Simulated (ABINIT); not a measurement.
## RbBr (Fm-3m): G0W0 in ABINIT against the bands in the screening

Aim: move the bands in the screening of a G0W0 run on RbBr (Fm-3m) over a wide range.

Calculated with ABINIT 10.8.3; PBE and many-body steps on it, plane waves.

The database entry behind the starting cell differs from later determinations by our own check (about 0.5 % short), so it need not match the best structure at ambient conditions.

### Step 1. The starting structure

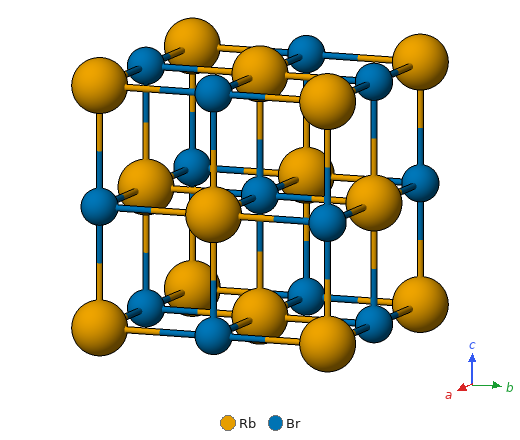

The starting structure, seen slightly off an axis (rubidium orange, bromine blue). This picture shows the conventional cell, with its axes. Some periodic images of atoms are drawn too.

The cell and positions come from the Crystallography Open Database and are kept as given unless a step says otherwise.

### Step 2. Screening, 4×4×4 mesh, 16 bands, screening to 106.1 eV

This step: ABINIT 10.8.3; RPA screening on PBE, plane waves, norm-conserving pseudopotentials.

The RPA dielectric matrix is built and inverted for each q.

Input file run.abi:

```
acell 3*1.0 Angstrom
rprim 
  0.000000000000 3.427000000000 3.427000000000
  3.427000000000 0.000000000000 3.427000000000
  3.427000000000 3.427000000000 -0.000000000000
ntypat 2
znucl 37 35
natom 2
typat 1 2
xred 
  0.000000000000 0.000000000000 0.000000000000
  0.500000000000 0.500000000000 0.500000000000
pp_dirpath "pseudos"
pseudos "Rb.upf, Br.upf"
ecut 19
ngkpt 4 4 4
nshiftk 1
shiftk 0 0 0
kptopt 1
chksymbreak 0
istwfk *1
occopt 1
irdwfk 1
optdriver 3
nband 16
ecuteps 3.9
inclvkb 2
awtr 1
symchi 1
indata_prefix "in"
outdata_prefix "out"
tmpdata_prefix "tmp"
```

The run is started by

```sh
OMP_NUM_THREADS=1 mpirun -n 4 abinit run.abi > log
```

The log of the run:

```text
.Version 10.8.3 of ABINIT. v10.8.2 released Aug 2026.

 Symmetries : space group Fm -3 m (#225); Bravais cF (face-center cubic)
[... echo of the input left out ...]
== DATASET  1 ==================================================================
-   mpi_nproc: 4, omp_nthreads: 1 (-1 if OMP is not activated)

--- !DatasetInfo
iteration_state: {dtset: 1, }
dimensions: {natom: 2, nkpt: 8, mband: 16, nsppol: 1, nspinor: 1, nspden: 1, mpw: 2180, }
cutoff_energies: {ecut:  19.0, pawecutdg:  -1.0, }
electrons: {nelect:   1.60000000E+01, charge:   0.00000000E+00, occopt:   1.00000000E+00, tsmear:   1.00000000E-02, }

 SCREENING: Calculation of the susceptibility and dielectric matrices

 Based on a program developped by R.W. Godby, V. Olevano, G. Onida, and L. Reining.
 Incorporated in ABINIT by V. Olevano, G.-M. Rignanese, and M. Torrent.
.Using double precision arithmetic ; gwpc =  8

[... cell and pseudopotentials left out ...]
--------------------------------------------------------------------------------

 ==== K-mesh for the wavefunctions ====
 Number of points in the irreducible wedge :     8
[... list of points left out ...]
 Together with 48 symmetry operations and time-reversal symmetry
 yields    64 points in the full Brillouin Zone.

 ==== Q-mesh for the screening function ====
 Number of points in the irreducible wedge :     8
[... list of points left out ...]
 Together with 48 symmetry operations and time-reversal symmetry
 yields    64 points in the full Brillouin Zone.

 setmesh: FFT mesh size selected  =    25x   25x   25
          total number of points  =        15625

 vcoul_init : cutoff-mode = AUXILIARY_FUNCTION
 q-points for optical limit:   1
     1)      0.000010    0.000020    0.000030

- screening: taking advantage of time-reversal symmetry
- Maximum band index for partially occupied states nbvw = 8
- Remaining bands to be divided among processors   nbcw = 8
- Number of bands treated by each node ~2

 Number of electrons calculated from density =   16.0000; Expected =   16.0000
 average of density, n =  0.029454
 r_s =    2.0087
 omega_plasma =   16.5551 [eV]

 calculating chi0 at frequencies [eV] :
  1    0.000000E+00    0.000000E+00
  2    0.000000E+00    1.655507E+01

--------------------------------------------------------------------------------
  q-point number  1        q = ( 0.000000, 0.000000, 0.000000) [r.l.u.]
--------------------------------------------------------------------------------
[... chi0 elements left out ...]
 For q-point:  0.000010 0.000020 0.000030
  dielectric constant =   2.3074
  dielectric constant without local fields =   2.5908

  Average fulfillment of the sum rule on Im[epsilon] for q-point    1 :     17.47  [%]
[... wings left out ...]
  q-point number  2        q = ( 0.250000, 0.000000, 0.000000) [r.l.u.]
--------------------------------------------------------------------------------
[... chi0 elements left out ...]
  Average fulfillment of the sum rule on Im[epsilon] for q-point    2 :     47.80  [%]

 [... 6 further q-points ...]
```

Wall time 5.8 s (4 MPI ranks of Arm Neoverse N1, shared host); peak memory 0.3 GiB.

Numbers from this step:

```yaml
eps_infinity_with_local_fields_on_this_mesh_along_the_program_s_q_direction: 2.307
the_same_without_local_fields: 2.591
plasma_frequency: 16.56 eV
plane_waves_in_the_screening_matrix: 181
```

Local fields lower ε∞ by 11 %.

### Step 3. 16 bands

The self-energy is evaluated for the states that the input lists, and the levels follow from it, in one-shot runs by the linearised quasiparticle equation.

This step: G0W0 on PBE, plane waves, norm-conserving pseudopotentials.

run.abi, as its differences from that of step 2:

```diff
@@ -23,8 +23,15 @@
 irdwfk 1
-optdriver 3
-nband 16
+optdriver 4
+nband 41
+gwcalctyp 0
+ecutsigx 19
+symsigma 1
+nkptgw 1
+kptgw 
+  0.0000000000 0.0000000000 0.0000000000
+bdgw 
+  6 12
 ecuteps 3.9
-inclvkb 2
-awtr 1
-symchi 1
+irdscr 1
+ppmodel 1
 indata_prefix "in"
```

The log of the run:

```text
.Version 10.8.3 of ABINIT. v10.8.2 released Aug 2026.

 Symmetries : space group Fm -3 m (#225); Bravais cF (face-center cubic)
[... echo of the input left out ...]
== DATASET  1 ==================================================================
-   mpi_nproc: 4, omp_nthreads: 1 (-1 if OMP is not activated)

--- !DatasetInfo
iteration_state: {dtset: 1, }
dimensions: {natom: 2, nkpt: 8, mband: 41, nsppol: 1, nspinor: 1, nspden: 1, mpw: 2180, }
cutoff_energies: {ecut:  19.0, pawecutdg:  -1.0, }
electrons: {nelect:   1.60000000E+01, charge:   0.00000000E+00, occopt:   1.00000000E+00, tsmear:   1.00000000E-02, }

 SIGMA: Calculation of the GW corrections

 Based on a program developped by R.W. Godby, V. Olevano, G. Onida, and L. Reining.
 Incorporated in ABINIT by V. Olevano, G.-M. Rignanese, and M. Torrent.
.Using double precision arithmetic ; gwpc =  8

[... cell and pseudopotentials left out ...]
--------------------------------------------------------------------------------

 ==== K-mesh for the wavefunctions ====
 Number of points in the irreducible wedge :     8
[... list of points left out ...]
 Together with 48 symmetry operations and time-reversal symmetry
 yields    64 points in the full Brillouin Zone.

 ==== Q-mesh for screening function ====
 Number of points in the irreducible wedge :     8
[... list of points left out ...]
 Together with 48 symmetry operations and time-reversal symmetry
 yields    64 points in the full Brillouin Zone.

 vcoul_init : cutoff-mode = AUXILIARY_FUNCTION
 q-points for optical limit:   1
     1)      0.000010    0.000020    0.000030
 setmesh: FFT mesh size selected  =    36x   36x   36
          total number of points  =        46656

 Number of electrons calculated from density =   16.0000; Expected =   16.0000
 average of density, n =  0.029454
 r_s =    2.0087
 omega_plasma =   16.5551 [eV]

 === KS Band Gaps ===
  >>>> For spin  1
   Minimum direct gap =   4.3636 [eV], located at k-point      :   0.0000  0.0000  0.0000
   Fundamental gap    =   4.3636 [eV], Top of valence bands at :   0.0000  0.0000  0.0000
                                       Bottom of conduction at :   0.0000  0.0000  0.0000
 SIGMA fundamental parameters:
 PLASMON POLE MODEL  1
 number of plane-waves for SigmaX                 2109
 number of plane-waves for SigmaC and W            181
 number of plane-waves for wavefunctions          2109
 number of bands                                    41
 number of independent spin polarizations            1
 number of spinorial components                      1
 number of k-points in IBZ                           8
 number of q-points in IBZ                           8
 number of symmetry operations                      48
 number of k-points in BZ                           64
 number of q-points in BZ                           64
 number of frequencies for dSigma/dE                 9
 frequency step for dSigma/dE [eV]                0.25
 number of omega for Sigma on real axis              0
 max omega for Sigma on real axis  [eV]           0.00
 zcut for avoiding poles [eV]                     0.10

 EPSILON^-1 parameters (SCR file):
 dimension of the eps^-1 matrix on file            181
 dimension of the eps^-1 matrix used               181
 number of plane-waves for wavefunctions          2109
 number of bands                                    16
 number of q-points in IBZ                           8
 number of frequencies                               2
 number of real frequencies                          1
 number of imag frequencies                          1

 matrix elements of self-energy operator (all in [eV])

 Perturbative Calculation

--- !SelfEnergy_ee
iteration_state: {dtset: 1, }
kpoint     : [   0.000,    0.000,    0.000, ]
spin       : 1
KS_gap     :    4.364
QP_gap     :    6.883
Delta_QP_KS:    2.520
data: !SigmaeeData |
     Band     E0 <VxcDFT>   SigX SigC(E0)      Z dSigC/dE  Sig(E)    E-E0       E
        6  -1.042 -12.668 -16.491   2.219   0.824  -0.213 -13.990  -1.322  -2.363
        7  -1.042 -12.668 -16.491   2.219   0.824  -0.213 -13.990  -1.322  -2.363
        8  -1.042 -12.668 -16.491   2.219   0.824  -0.213 -13.990  -1.322  -2.363
        9   3.322  -6.375  -2.894  -2.110   0.874  -0.144  -5.177   1.198   4.520
       10   6.243  -7.381  -3.248  -2.133   0.871  -0.148  -5.639   1.742   7.985
       11   6.243  -7.381  -3.248  -2.133   0.871  -0.148  -5.639   1.742   7.985
       12   6.243  -7.381  -3.248  -2.133   0.871  -0.148  -5.639   1.742   7.985

== END DATASET(S) ==============================================================
================================================================================

 -outvars: echo values of variables after computation  --------
           etotal      0.0000000000E+00
            nband          41
             nkpt           8
          spgroup         225
 [... the other variables as echoed above ...]

 Calculation completed.
```

Wall time 5.4 s (4 MPI ranks); peak memory 0.29 GiB.

This step gave:

| Property | Result |
| --- | --- |
| G0W0 gap on the points computed | 6.883 eV |
| starting gap on the mesh | 4.364 eV |
| k of the valence top | 0, 0, 0 |
| k of the conduction bottom | 0, 0, 0 |
| Z at the valence top | 0.824 |
| Z at the conduction bottom | 0.874 |
| least direct G0W0 gap on the computed points | 6.883 eV |

The gap on the mesh goes from 4.36 eV to 6.88 eV, a correction of +2.52 eV.

### Step 4. Screening, 4×4×4 mesh, 41 bands, screening to 106.1 eV

This step: RPA screening on PBE, plane waves, norm-conserving pseudopotentials.

run.abi, as its differences from that of step 3:

```diff
@@ -23,15 +23,8 @@
 irdwfk 1
-optdriver 4
+optdriver 3
 nband 41
-gwcalctyp 0
-ecutsigx 19
-symsigma 1
-nkptgw 1
-kptgw 
-  0.0000000000 0.0000000000 0.0000000000
-bdgw 
-  6 12
 ecuteps 3.9
-irdscr 1
-ppmodel 1
+inclvkb 2
+awtr 1
+symchi 1
 indata_prefix "in"
```

The log of the run:

```text
.Version 10.8.3 of ABINIT. v10.8.2 released Aug 2026.

 Symmetries : space group Fm -3 m (#225); Bravais cF (face-center cubic)
[... echo of the input left out ...]
== DATASET  1 ==================================================================
-   mpi_nproc: 4, omp_nthreads: 1 (-1 if OMP is not activated)

--- !DatasetInfo
iteration_state: {dtset: 1, }
dimensions: {natom: 2, nkpt: 8, mband: 41, nsppol: 1, nspinor: 1, nspden: 1, mpw: 2180, }
cutoff_energies: {ecut:  19.0, pawecutdg:  -1.0, }
electrons: {nelect:   1.60000000E+01, charge:   0.00000000E+00, occopt:   1.00000000E+00, tsmear:   1.00000000E-02, }

 SCREENING: Calculation of the susceptibility and dielectric matrices

 Based on a program developped by R.W. Godby, V. Olevano, G. Onida, and L. Reining.
 Incorporated in ABINIT by V. Olevano, G.-M. Rignanese, and M. Torrent.
.Using double precision arithmetic ; gwpc =  8

[... cell and pseudopotentials left out ...]
--------------------------------------------------------------------------------

 ==== K-mesh for the wavefunctions ====
 Number of points in the irreducible wedge :     8
[... list of points left out ...]
 Together with 48 symmetry operations and time-reversal symmetry
 yields    64 points in the full Brillouin Zone.

 ==== Q-mesh for the screening function ====
 Number of points in the irreducible wedge :     8
[... list of points left out ...]
 Together with 48 symmetry operations and time-reversal symmetry
 yields    64 points in the full Brillouin Zone.

 setmesh: FFT mesh size selected  =    25x   25x   25
          total number of points  =        15625

 vcoul_init : cutoff-mode = AUXILIARY_FUNCTION
 q-points for optical limit:   1
     1)      0.000010    0.000020    0.000030

- screening: taking advantage of time-reversal symmetry
- Maximum band index for partially occupied states nbvw = 8
- Remaining bands to be divided among processors   nbcw = 33
- Number of bands treated by each node ~8

 Number of electrons calculated from density =   16.0000; Expected =   16.0000
 average of density, n =  0.029454
 r_s =    2.0087
 omega_plasma =   16.5551 [eV]

 calculating chi0 at frequencies [eV] :
  1    0.000000E+00    0.000000E+00
  2    0.000000E+00    1.655507E+01

--------------------------------------------------------------------------------
  q-point number  1        q = ( 0.000000, 0.000000, 0.000000) [r.l.u.]
--------------------------------------------------------------------------------
[... chi0 elements left out ...]
 For q-point:  0.000010 0.000020 0.000030
  dielectric constant =   2.3622
  dielectric constant without local fields =   2.8371

  Average fulfillment of the sum rule on Im[epsilon] for q-point    1 :     56.87  [%]
[... wings left out ...]
  q-point number  2        q = ( 0.250000, 0.000000, 0.000000) [r.l.u.]
--------------------------------------------------------------------------------
[... chi0 elements left out ...]
  Average fulfillment of the sum rule on Im[epsilon] for q-point    2 :     80.34  [%]

 [... 6 further q-points ...]
```

Wall time 12 s (4 MPI ranks); peak memory 0.44 GiB.

Numbers from this step:

```
ε∞ with local fields, on this mesh, along the program's q direction : 2.362
the same without local fields                                       : 2.837
plasma frequency                                                    : 16.56 eV
plane waves in the screening matrix                                 : 181
```

[end of part 1 of 2]

[Paths, hosts, dates, memory and timing lines, banners, echoed tables and standing remarks are left out of the program output.]

[Logs are printed without paths, hosts, clocks, repeated set-up lines and the standing remarks that a program may print on its own settings, such as how far it seeks lower states.]

[Runs of the session that timed out or met a known fault of the program may be left out.]

[Hosts, paths, dates, database ids (printed as entryN), source tags and the programs' standing remarks are cut or masked in the printed files.]

[G0W0 gaps are taken among the corrected bands and points alone; a level outside them can change the order at an edge.]

[Where the unnamed code stands beside ABINIT at settings called matched, ABINIT's density can come from a denser mesh and the files from another edition; pairs whose starting gaps differed by over 0.03 eV were left out, so agreement reads better than it is.]
